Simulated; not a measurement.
# Re: energy landscapes, part 3 of 3

The task, for Re: disturb the structure and relax it again and break the symmetry and see whether a relaxation comes back.

DFT PBEsol, scalar-relativistic, plane waves, PAW.

## 9. The disturbed cell, one point

Contents of input.yaml:

```yaml
crystal:
  lattice:
    - [2.5429549318, 0.1613731265, 0.1877716871]
    - [-1.1317242389, 2.3368413457, -0.1320292513]
    - [0.303358007, -0.0711564401, 4.495205357]
  atoms:
    - { symbol: Re, position: [0.336286822, 0.627983088, 0.2751904771] }
    - { symbol: Re, position: [0.663713178, 0.372016912, 0.7248095229] }
basis:
  ecutwfc: 420
kpoints:
  mp_grid: { grid: [15, 15, 8] }
hamiltonian:
  xc: pbesol
scf:
  occupations: { method: gaussian, width: 0.15 }
output:
  forces: true
  stress: true
  eigenvalues: true
```

Started as:

```console
$ dft run input.yaml --threads 1 --pin off --max-ram 2560MiB --backend cpu --events-out ev --progress --plain --runs-dir out
```

Log (excerpt; [...] marks lines left out):

```text
Warning: RAYON_NUM_THREADS=1 ignored (pool sized by the plan → 1); use --threads N
[...]
Pseudopotentials: kind: paw
Pseudopotential: Re, paw, valence charge 15, recommended cutoff 420 eV (normal), Re.paw
Functional definition: PBEsol
[...]
Crystal: 2 atoms, lattice volume = 27.385 Å³
Basis set: ecut = 420 eV, 531 PW (Γ), exchange–correlation on 36×36×64 points (8 copies of the dense FFT grid, shifted against one another)
[...]
--- Stress (GPa, compression-positive) ---
       77.756140     -18.973467     -15.407111
      -18.973468      29.024751      -7.444749
      -15.407110      -7.444748      40.050681
  P = ⅓ Tr σ = 48.9439 GPa (489.439 kbar)
--- Band table (eV; the first three rows and the last of 901) ---
  k-point 0: bands = ["-53.8291", "-53.6029", "-16.7029", "-15.2695", "-15.1102", "-14.9468", "-14.8176", "-14.7029", "15.6057", "18.6713", "22.3067", "22.6702", "23.3594", "25.8923", "25.8991", "26.5072", "26.6832", "28.2553", "28.4275"]
[...]
```

Run time: 23 s. Hardware: 1 thread of Arm Neoverse V1, shared host; peak memory 0.61 GiB.

## 10. Relaxing from there

input.yaml, as its differences from that of step 9:

```diff
@@ -20 +20,6 @@
   eigenvalues: true
+relax:
+  adjacent_minimum: "off"
+  f_tol: 0.01
+  max_steps: 80
+  cell: { stress_tol: 0.1 }
```

Started as:

```console
$ dft run input.yaml --threads 1 --pin off --max-ram 2560MiB --backend cpu --events-out ev --progress --plain --runs-dir out
```

Log:

```text
Warning: RAYON_NUM_THREADS=1 ignored (pool sized by the plan → 1); use --threads N
[... 6 set-up lines as earlier in the session ...]
Crystal: 2 atoms, lattice volume = 27.385 Å³
Basis set: ecut = 420 eV, 531 PW (Γ), exchange–correlation on 36×36×64 points (8 copies of the dense FFT grid, shifted against one another)
Bands: 19, of which v1, the nominal top of the filled ones, is band 15 counted from 1 (14 counted from 0)
Symmetry: 2 space group operations
Space group: P-1 (ITA 2), of the structure as read, at distance tolerance 3.0e-5 Å
k-points: 901 of 1800
[... 7 set-up lines as earlier in the session ...]
SCF iter   1: F=—  HF=-21473.194531 eV  |F-HF|=—  |Δ(HF+E_count)|=         —  Δρ=1.33e-2  dr2=2.33e-2  ethr=1.77e-3  ⟨swp⟩=5.1  Hψ=80300  notcnv=0
preconditioner: auto → none  [metal: Δε(μ)=0.005 eV  Ē_g=6.758 eV  σ=0.150 eV  W_gap=0.02  n_scr=6 (ndim 8)  ℏωp=26.5 eV  f_vac=0.000  D(μ)=1.46/eV (n_scr^D=18)  sad-step TF]
SCF iter   2: F=—  HF=-21473.191051 eV  |F-HF|=—  |Δ(HF+E_count)|=   3.48e-3  Δρ=7.47e-3  dr2=7.98e-3  ethr=7.77e-5  ⟨swp⟩=1.0  Hψ=24343  notcnv=0
SCF iter   3: F=—  HF=-21473.189607 eV  |F-HF|=—  |Δ(HF+E_count)|=   1.44e-3  Δρ=6.27e-4  dr2=2.89e-4  ethr=2.66e-5  ⟨swp⟩=2.0  Hψ=23402  notcnv=0
SCF iter   4: F=—  HF=-21473.189552 eV  |F-HF|=—  |Δ(HF+E_count)|=   5.48e-5  Δρ=3.31e-4  dr2=8.37e-5  ethr=9.63e-7  ⟨swp⟩=2.1  Hψ=25762  notcnv=0
SCF iter   5: F=—  HF=-21473.189533 eV  |F-HF|=—  |Δ(HF+E_count)|=   1.86e-5  Δρ=1.26e-4  dr2=1.03e-5  ethr=2.79e-7  ⟨swp⟩=2.0  Hψ=22903  notcnv=0
SCF iter   6: F=—  HF=-21473.189531 eV  |F-HF|=—  |Δ(HF+E_count)|=   2.29e-6  Δρ=2.80e-5  dr2=4.51e-7  ethr=3.44e-8  ⟨swp⟩=2.0  Hψ=23272  notcnv=0
SCF iter   7: F=-21473.189531 eV  HF=-21473.189531 eV  |F-HF|=5.25e-9  |Δ(HF+E_count)|=   9.21e-8  Δρ=3.77e-6  dr2=6.79e-9  ethr=3.33e-10  ⟨swp⟩=5.5  Hψ=65841  notcnv=0
SCF 1 converged in 7 iterations: F = -21473.189531 eV  dr2 = 6.79e-9
relax step   1: F+E_penalty+E_count = -21473.18953065 eV  Δ(F+E_penalty+E_count) = +0.000e0 eV  max|allowed force component| = 2.883e0 eV/Å  Δτ_max = 0.0000 Å  P = +48.944 GPa  Ω = 27.385 Å³  (7 SCF iters, dr2 threshold 1.00e-7 eV, accepted)
Crystal: 2 atoms, lattice volume = 29.326 Å³
Basis set: ecut = 420 eV, 585 PW (Γ), exchange–correlation on 36×36×64 points (8 copies of the dense FFT grid, shifted against one another)
[... 2 set-up lines as earlier in the session ...]
iter 1 solved again at ethr=4.25e-4 eV; its pass at ethr=3.10e-3 eV (dr2=1.27e-1 eV) is discarded
SCF iter   1: F=—  HF=-21474.026856 eV  |F-HF|=—  |Δ(HF+E_count)|=         —  Δρ=1.66e-2  dr2=1.28e-1  ethr=4.25e-4  ⟨swp⟩=1.0  Hψ=92981  notcnv=0
preconditioner: auto → none  [metal: Δε(μ)=0.003 eV  Ē_g=6.169 eV  σ=0.150 eV  W_gap=0.01  n_scr=6 (ndim 8)  ℏωp=25.7 eV  f_vac=0.000  D(μ)=1.65/eV (n_scr^D=20)]
SCF iter   2: F=—  HF=-21474.006427 eV  |F-HF|=—  |Δ(HF+E_count)|=   2.04e-2  Δρ=8.51e-3  dr2=5.60e-2  ethr=4.25e-4  ⟨swp⟩=2.0  Hψ=27820  notcnv=0
SCF iter   3: F=—  HF=-21473.992633 eV  |F-HF|=—  |Δ(HF+E_count)|=   1.38e-2  Δρ=4.15e-3  dr2=2.41e-3  ethr=1.87e-4  ⟨swp⟩=2.0  Hψ=24760  notcnv=0
SCF iter   4: F=—  HF=-21473.992286 eV  |F-HF|=—  |Δ(HF+E_count)|=   3.47e-4  Δρ=1.15e-3  dr2=9.54e-5  ethr=8.03e-6  ⟨swp⟩=1.9  Hψ=23432  notcnv=0
SCF iter   5: F=—  HF=-21473.992289 eV  |F-HF|=—  |Δ(HF+E_count)|=   3.10e-6  Δρ=1.13e-4  dr2=8.27e-7  ethr=3.18e-7  ⟨swp⟩=1.3  Hψ=19542  notcnv=0
SCF iter   6: F=-21473.992289 eV  HF=-21473.992289 eV  |F-HF|=1.21e-9  |Δ(HF+E_count)|=   4.19e-7  Δρ=1.50e-5  dr2=1.49e-8  ethr=6.67e-10  ⟨swp⟩=5.8  Hψ=74947  notcnv=0
SCF 2 converged in 6 iterations: F = -21473.992289 eV  dr2 = 1.49e-8
relax step   2: F+E_penalty+E_count = -21473.99228946 eV  Δ(F+E_penalty+E_count) = -8.028e-1 eV  max|allowed force component| = 7.574e-1 eV/Å  Δτ_max = 0.0653 Å  P = +6.644 GPa  Ω = 29.326 Å³  energy of the carried Pulay correction = -2.026e-3 eV  (6 SCF iters, dr2 threshold 2.00e-7 eV, accepted)
Crystal: 2 atoms, lattice volume = 28.485 Å³
Basis set: ecut = 420 eV, 569 PW (Γ), exchange–correlation on 36×36×64 points (8 copies of the dense FFT grid, shifted against one another)
iter 1 solved again at ethr=2.47e-4 eV; its pass at ethr=3.10e-3 eV (dr2=7.41e-2 eV) is discarded
SCF iter   1: F=—  HF=-21474.377884 eV  |F-HF|=—  |Δ(HF+E_count)|=         —  Δρ=1.57e-2  dr2=7.45e-2  ethr=2.47e-4  ⟨swp⟩=1.0  Hψ=106017  notcnv=0
preconditioner: auto → none  [metal: Δε(μ)=0.002 eV  Ē_g=6.370 eV  σ=0.150 eV  W_gap=0.01  n_scr=8 (ndim 8)  ℏωp=26.0 eV  f_vac=0.000  D(μ)=1.53/eV (n_scr^D=20)]
SCF iter   2: F=—  HF=-21474.364554 eV  |F-HF|=—  |Δ(HF+E_count)|=   1.33e-2  Δρ=7.89e-3  dr2=3.01e-2  ethr=2.47e-4  ⟨swp⟩=2.0  Hψ=27789  notcnv=0
SCF iter   3: F=—  HF=-21474.357317 eV  |F-HF|=—  |Δ(HF+E_count)|=   7.24e-3  Δρ=4.52e-3  dr2=2.36e-3  ethr=1.00e-4  ⟨swp⟩=2.0  Hψ=23999  notcnv=0
SCF iter   4: F=—  HF=-21474.356818 eV  |F-HF|=—  |Δ(HF+E_count)|=   4.99e-4  Δρ=1.19e-3  dr2=1.02e-4  ethr=7.86e-6  ⟨swp⟩=2.2  Hψ=23328  notcnv=0
SCF iter   5: F=—  HF=-21474.356801 eV  |F-HF|=—  |Δ(HF+E_count)|=   1.76e-5  Δρ=1.19e-4  dr2=9.07e-7  ethr=3.41e-7  ⟨swp⟩=1.1  Hψ=17412  notcnv=0
SCF iter   6: F=-21474.356801 eV  HF=-21474.356801 eV  |F-HF|=9.68e-10  |Δ(HF+E_count)|=   1.59e-7  Δρ=1.37e-5  dr2=1.27e-8  ethr=6.67e-10  ⟨swp⟩=5.5  Hψ=74775  notcnv=0
SCF 3 converged in 6 iterations: F = -21474.356801 eV  dr2 = 1.27e-8
relax step   3: F+E_penalty+E_count = -21474.35680099 eV  Δ(F+E_penalty+E_count) = -3.645e-1 eV  max|allowed force component| = 4.066e-1 eV/Å  Δτ_max = 0.0710 Å  P = +10.928 GPa  Ω = 28.485 Å³  energy of the carried Pulay correction = -1.165e-3 eV  (6 SCF iters, dr2 threshold 2.00e-7 eV, accepted)
[... from here on, the SCF cycles and remarks between the steps are left out ...]
relax step   4: F+E_penalty+E_count = -21474.48009625 eV  Δ(F+E_penalty+E_count) = -1.233e-1 eV  max|allowed force component| = 1.441e-1 eV/Å  Δτ_max = 0.0281 Å  P = +6.571 GPa  Ω = 28.620 Å³  energy of the carried Pulay correction = -1.305e-3 eV  (7 SCF iters, dr2 threshold 2.00e-7 eV, accepted)
relax step   5: F+E_penalty+E_count = -21474.48268887 eV  Δ(F+E_penalty+E_count) = -2.593e-3 eV  max|allowed force component| = 6.062e-3 eV/Å  Δτ_max = 0.0153 Å  P = -6.639 GPa  Ω = 29.567 Å³  energy of the carried Pulay correction = -2.268e-3 eV  (6 SCF iters, dr2 threshold 2.00e-7 eV, accepted)
relax step   6: F+E_penalty+E_count = -21474.49377520 eV  Δ(F+E_penalty+E_count) = -1.109e-2 eV  max|allowed force component| = 3.256e-3 eV/Å  Δτ_max = 0.0004 Å  P = +0.471 GPa  Ω = 29.033 Å³  energy of the carried Pulay correction = -1.729e-3 eV  (6 SCF iters, dr2 threshold 2.00e-7 eV, accepted)
relax step   7: F+E_penalty+E_count = -21474.49383463 eV  Δ(F+E_penalty+E_count) = -5.943e-5 eV  max|allowed force component| = 1.945e-3 eV/Å  Δτ_max = 0.0002 Å  P = -0.020 GPa  Ω = 29.067 Å³  energy of the carried Pulay correction = -1.764e-3 eV  (6 SCF iters, dr2 threshold 2.00e-7 eV, accepted)
relax step   8: F+E_penalty+E_count = -21474.50537753 eV  Δ(F+E_penalty+E_count) = -1.154e-2 eV  max|allowed force component| = 1.147e-3 eV/Å  Δτ_max = 0.0000 Å  P = +0.618 GPa  Ω = 29.067 Å³  stress off target by 1.72e0 GPa  SCF on the basis re-selected at this cell (its energy is not comparable with the rows above)  (6 SCF iters)
relax step   9: F+E_penalty+E_count = -21474.50585468 eV  Δ(F+E_penalty+E_count) = -4.771e-4 eV  max|allowed force component| = 2.774e-4 eV/Å  Δτ_max = 0.0006 Å  P = +0.045 GPa  Ω = 29.109 Å³  energy of the carried Pulay correction = -4.086e-5 eV  (6 SCF iters, dr2 threshold 2.00e-7 eV, accepted)
relax step  10: F+E_penalty+E_count = -21474.50585560 eV  Δ(F+E_penalty+E_count) = -9.215e-7 eV  max|allowed force component| = 4.513e-5 eV/Å  Δτ_max = 0.0001 Å  P = +0.001 GPa  Ω = 29.113 Å³  energy of the carried Pulay correction = -4.404e-5 eV  (6 SCF iters, dr2 threshold 5.10e-8 eV, accepted)
iter 1 solved again at ethr=2.09e-8 eV; its pass at ethr=3.10e-3 eV (dr2=6.27e-6 eV) is discarded
SCF iter   1: F=—  HF=-21474.505943 eV  |F-HF|=—  |Δ(HF+E_count)|=         —  Δρ=1.92e-5  dr2=6.67e-9  ethr=2.09e-8  ⟨swp⟩=3.7  Hψ=122801  notcnv=0
SCF iter   2: F=—  HF=-21474.505902 eV  |F-HF|=—  |Δ(HF+E_count)|=   4.15e-5  Δρ=9.38e-6  dr2=1.43e-9  ethr=2.22e-11  ⟨swp⟩=2.1  Hψ=30540  notcnv=0
iter 3 did not close the SCF: its close was put off for the readings that it lacked (scf_convergence_deferred on its scf_iter line)
SCF iter   3: F=-21474.505902 eV  HF=-21474.505902 eV  |F-HF|=7.28e-12  |Δ(HF+E_count)|=   3.08e-9  Δρ=8.49e-7  dr2=4.32e-11  ethr=4.76e-12  ⟨swp⟩=2.5  Hψ=30099  notcnv=0
iter 4 did not close the SCF: its close was put off for the readings that it lacked (scf_convergence_deferred on its scf_iter line)
SCF iter   4: F=-21474.505902 eV  HF=-21474.505902 eV  |F-HF|=3.64e-12  |Δ(HF+E_count)|=  3.64e-12  Δρ=1.99e-7  dr2=1.91e-12  ethr=1.00e-12  ⟨swp⟩=1.0  Hψ=17119  notcnv=0
iter 5 did not close the SCF: its close was put off for the readings that it lacked (scf_convergence_deferred on its scf_iter line)
SCF iter   5: F=-21474.505902 eV  HF=-21474.505902 eV  |F-HF|=0.00e0  |Δ(HF+E_count)|=  1.09e-11  Δρ=2.51e-8  dr2=3.74e-13  ethr=1.00e-12  ⟨swp⟩=1.0  Hψ=17119  notcnv=0
iter 6 did not close the SCF: its close was put off for the readings that it lacked (scf_convergence_deferred on its scf_iter line)
SCF iter   6: F=-21474.505902 eV  HF=-21474.505902 eV  |F-HF|=0.00e0  |Δ(HF+E_count)|=  7.28e-12  Δρ=2.05e-8  dr2=5.07e-13  ethr=1.00e-12  ⟨swp⟩=1.0  Hψ=17119  notcnv=0
SCF iter   7: F=-21474.505902 eV  HF=-21474.505902 eV  |F-HF|=0.00e0  |Δ(HF+E_count)|=  3.64e-12  Δρ=7.51e-9  dr2=6.15e-14  ethr=1.00e-12  ⟨swp⟩=2.0  Hψ=42065  notcnv=0
SCF 11 converged in 7 iterations: F = -21474.505902 eV  dr2 = 6.15e-14
relax step  11: F+E_penalty+E_count = -21474.50590171 eV  Δ(F+E_penalty+E_count) = -4.611e-5 eV  max|allowed force component| = 4.549e-5 eV/Å  Δτ_max = 0.0000 Å  P = -0.000 GPa  Ω = 29.113 Å³  stress off target by 4.81e-3 GPa  SCF on the basis re-selected at this cell (its energy is not comparable with the rows above)  (7 SCF iters)
basis re-selected at this cell: Δ(F+E_penalty+E_count) = -4.611e-5 eV, ΔP = -0.002 GPa vs the last step (what re-selecting the basis moved, of the pressure what is left beyond the Pulay correction that the steps carried, after the strain that the cell walked since its last selection, with what the two solves' SCF thresholds leave and, on support functions, any second-order correction that the steps lacked; it is no measure of the basis error at this ecutwfc). This SCF's stress stands 4.81e-3 GPa from its target on what of the cell is left free (relax.cell.stress_tol is 1.00e-1 GPa) and its largest allowed force component is 4.55e-5 eV/Å (relax.f_tol is 1.00e-2 eV/Å): within both
SCF converged after 7 iterations
Free energy (F): -21474.505902 eV
Harris-Foulkes:  -21474.505902 eV  (|F-HF|=0.00e0)
Internal energy: -21474.489036 eV  (E = F + TS)
E sigma→0 (E₀):  -21474.497469 eV
Entropy (-TS):   -0.016866 eV (-8.433 meV/atom)
Fermi energy:    24.090734 eV
--- Per-component energies (eV) ---
  E_band       = -139.377194
  E_kinetic    = 1084.270954
  E_local      = -1501.582049  (includes V_loc(G=0)·N_el)
  E_nonlocal   = 101.480802
  E_hartree    = 538.343036
  E_xc         = -803.246033
  E_vxc        = -609.048739  (∫ρ·V_xc dr)
  E_paw        = -17061.871576  (= ΣΔE_a)
  E_vpaw       = -291.184082  (= ΣTr[D̂ρ^β])
  E_aug_tail   = -0.000150  (compensation charges beyond the density's cutoff)
  E_ewald      = -3832.350542
  E_core_change = 0.466523  (= ΣΔE_core)
  E_smearing   = -0.016866  (= −TS)
  E_closure    = 0.000000  (closes the sum)
  Σ components = -21474.505902   (vs F -21474.505902, Δ=0.00e0)
--- Forces (eV/Å), atoms counted from 1 ---
  atom   1  Re    -0.00001284     0.00002808     0.00004549
  atom   2  Re     0.00001284    -0.00002808    -0.00004549
  max |Σ_I F_I| component: 0.00e0 eV/Å
--- Stress (GPa, compression-positive) ---
        0.002726      -0.002069      -0.002637
       -0.002069      -0.001155       0.001099
       -0.002637       0.001099      -0.002075
  P = ⅓ Tr σ = -0.0002 GPa (-0.002 kbar)
--- Band table (eV; the first three rows and the last of 901) ---
  k-point 0: bands = ["-55.6378", "-55.5089", "-18.1798", "-17.0765", "-17.0765", "-16.8958", "-16.8957", "-16.8804", "14.1638", "17.3955", "22.4836", "22.5037", "22.5040", "23.3538", "23.3541", "24.3173", "24.3174", "24.7329", "27.5374"]
  k-point 1: bands = ["-55.6330", "-55.5138", "-18.1336", "-17.0697", "-17.0697", "-16.9335", "-16.9027", "-16.9027", "14.3540", "17.4069", "22.3712", "22.4149", "22.4152", "23.2358", "23.2361", "24.2069", "24.5803", "24.5804", "27.5586"]
  k-point 2: bands = ["-55.6191", "-55.5279", "-18.0005", "-17.0827", "-17.0503", "-17.0502", "-16.9224", "-16.9224", "14.8955", "17.3834", "22.0853", "22.2842", "22.2845", "22.9505", "22.9507", "23.0906", "25.2092", "25.2093", "27.5239"]
  k-point 900: bands = ["-55.5190", "-55.4750", "-18.0142", "-17.8177", "-17.5875", "-17.3596", "-17.1655", "-17.0854", "17.9104", "18.3716", "19.4366", "21.1181", "22.2528", "23.3891", "23.5674", "27.5036", "27.9389", "28.0614", "29.2698"]
--- Relaxed structure (9 steps of the walk, 9 accepted, 2 SCFs on fresh bases) ---
  F+E_penalty+E_count = -21474.50590171 eV   max|allowed force component| = 4.549e-5 eV/Å   (the final SCF, on the basis selected at the relaxed cell)
  cell:  # Å, volume = 29.1127 Å³
    - [2.749314620590284, 1.3625116572575993e-5, 0.00014350303129523345]
    - [-1.3746453663284879, 2.3809912592818523, -0.00010594379249417862]
    - [-0.00016411265958232724, 3.547546699642079e-5, 4.447328184593464]
  atoms:
    - { symbol: Re, position: [0.33333278274616795, 0.6666665415114472, 0.24999878711329288] }
    - { symbol: Re, position: [0.666667217253832, 0.33333345848855245, 0.7500012128867068] }
```

It took 4.7 min on 1 thread of Arm Neoverse V1, shared host; peak memory 0.68 GiB.

The steps of the relaxation:

```csv
step,energy from step 1 (eV/cell),largest force component (eV/Å),pressure (GPa),volume (Å³)
1,0.0000,2.8832,48.94,27.39
2,-0.8028,0.7574,6.64,29.33
3,-1.1673,0.4066,10.93,28.49
4,-1.2906,0.1441,6.57,28.62
5,-1.2932,0.0061,-6.64,29.57
6,-1.3042,0.0033,0.47,29.03
7,-1.3043,0.0019,-0.02,29.07
8,-1.3158,0.0011,0.62,29.07
9,-1.3163,0.0003,0.05,29.11
10,-1.3163,0.0000,0.00,29.11
11,-1.3164,0.0000,0.00,29.11
```

Step 1 is the start. Steps 8, 11 each repeat the geometry before them on a plane-wave basis chosen anew, so the energy can jump there without any move.

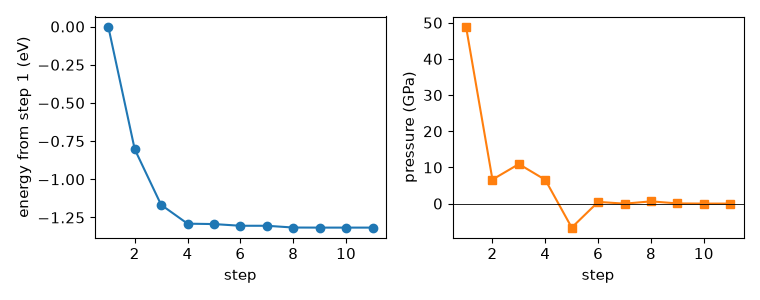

Energy and pressure along the relaxation.

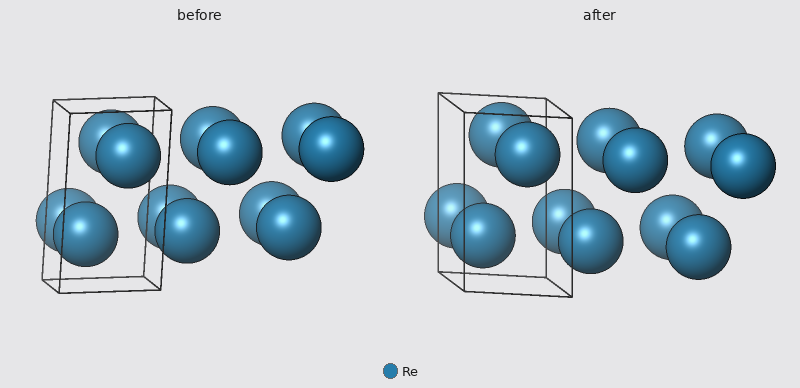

The structure before (left) and after (right) the relaxation, drawn at the same scale.

|  | before | after | change |
| --- | --- | --- | --- |
| a (Å) | 2.555 | 2.749 | +7.6 % |
| b (Å) | 2.600 | 2.749 | +5.8 % |
| c (Å) | 4.506 | 4.447 | -1.3 % |
| α (°) | 95.40 | 90.00 | -5.7 % |
| β (°) | 81.99 | 90.00 | +9.8 % |
| γ (°) | 112.35 | 120.00 | +6.8 % |
| volume (Å³/atom) | 13.69 | 14.56 | +6.3 % |
| shortest distance (Å) | 2.432 | 2.732 | +12.3 % |
| space group (0.01 Å) | P-1 | P6_3/mmc | changed |

## 11. Outcome

What follows sums up all 3 parts. Changes of volume or cell count from the first structure of part 1.

| quantity | value |
| --- | --- |
| cost of the disturbance (test of stability by relaxation, step 4) | 64.9 meV/atom |
| end of the relaxation, from the reference (test of stability by relaxation, step 4) | -0.0 meV/atom |
| final space group (test of stability by relaxation, step 4) | P6_3/mmc (tolerance 0.05 Å; reference P6_3/mmc) |
| volume change (test of stability by relaxation, step 4) | +0.01 % |
| cost of the disturbance (symmetry broken, then relaxed, step 8) | 658.2 meV/atom |
| end of the relaxation, from the reference (symmetry broken, then relaxed, step 8) | -0.0 meV/atom |
| final space group (symmetry broken, then relaxed, step 8) | P6_3/mmc (tolerance 0.05 Å; reference P6_3/mmc) |
| volume change (symmetry broken, then relaxed, step 8) | +0.02 % |
| step 3, run with ecutwfc 33.1 Ry (against step 2) | -1.3 meV/atom |

In words: Test of stability by relaxation, step 4: the relaxation returns to the undisturbed structure, within 1.5 meV/atom: a sign of a true local minimum against this disturbance. Symmetry broken, then relaxed, step 8: it comes back to the reference (within 1.5 meV/atom), so the structure resists this disturbance. The runs treat Re without spin-orbit coupling.
